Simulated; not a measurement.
# A wrong correction and its price: O_i in SiO₂

An O interstitial, placed in a void with 6 neighbours (O_i) in SiO₂ (P3₂21), in a supercell of 72 atoms. The total energies were computed with PBEsol. The same total energies are turned into formation energies twice: with the image charges screened by the host's static dielectric constant, and with no image correction.

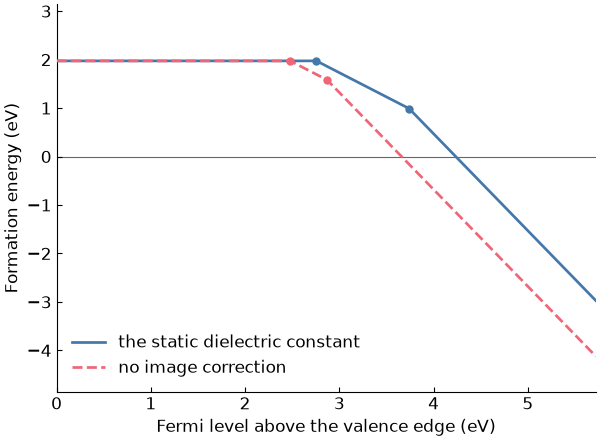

| charge state | static dielectric constant (eV) | no image correction (eV) | difference (eV) |
| --- | --- | --- | --- |
| +1 | 2.33 | 2.05 | −0.28 |
| 0 | 1.97 | 1.97 | 0.00 |
| −1 | 4.73 | 4.45 | −0.28 |
| −2 | 8.47 | 7.32 | −1.15 |

A very large dielectric constant was given, which removes the image correction; the state −2 shifts down by 1.15 eV, while the neutral one stays. ε(0/−1) moves from 2.76 to 2.48 eV above the valence edge. Energies are for the Fermi level at the valence edge, with pure elements as references.

Measured cost of this study's runs, whether or not they are used above, all on 4 threads of Arm Neoverse V1, shared host:

| run | level | formula | atoms | charge | k-mesh | cutoff | runs | wall time |
| --- | --- | --- | --- | --- | --- | --- | --- | --- |
| relaxation of atoms | PBEsol | Si24O49 | 73 | -2 to 0 | 1×1×1 | 420 eV | 2 | 2.2 to 5.4 min each |
| relaxation of atoms | PBEsol, spin-polarised | Si24O49 | 73 | -2 to +1 | 1×1×1 | 420 eV | 4 | 5.1 to 11 min each |
| relaxation of atoms | PBEsol | SiO2 | 18 | 0 | 2×2×1 | 420 eV | 1 | 4.6 s |
| SCF and bands | PBEsol | SiO2 | 9 | 0 | 7×7×5 | 420 eV | 2 | 15 s each |
| SCF, from a saved state | PBEsol | Si24O49 | 73 | -2 to 0 | 2×2×2 | 420 eV | 6 | 76 s to 2.3 min each |
| SCF and fields at the nuclei, from a saved state | PBEsol, spin-polarised | Si24O49 | 73 | -2 to +1 | 2×2×2 | 420 eV | 4 | 2.7 to 3.4 min each |
| SCF | PBEsol | SiO2 | 18 | 0 | 4×4×2 | 420 eV | 1 | 9.2 s |
| place-levels (post-processing) | PBEsol | Si24O49 | 73 | 0 | – | – | 1 | 0.76 s |
| place-levels (post-processing) (altered settings) | PBEsol | Si24O49 | 73 | 0 | – | – | 1 | 0.74 s |

Each time is that of one step. Some steps read the files of earlier runs, which need not all be listed here.
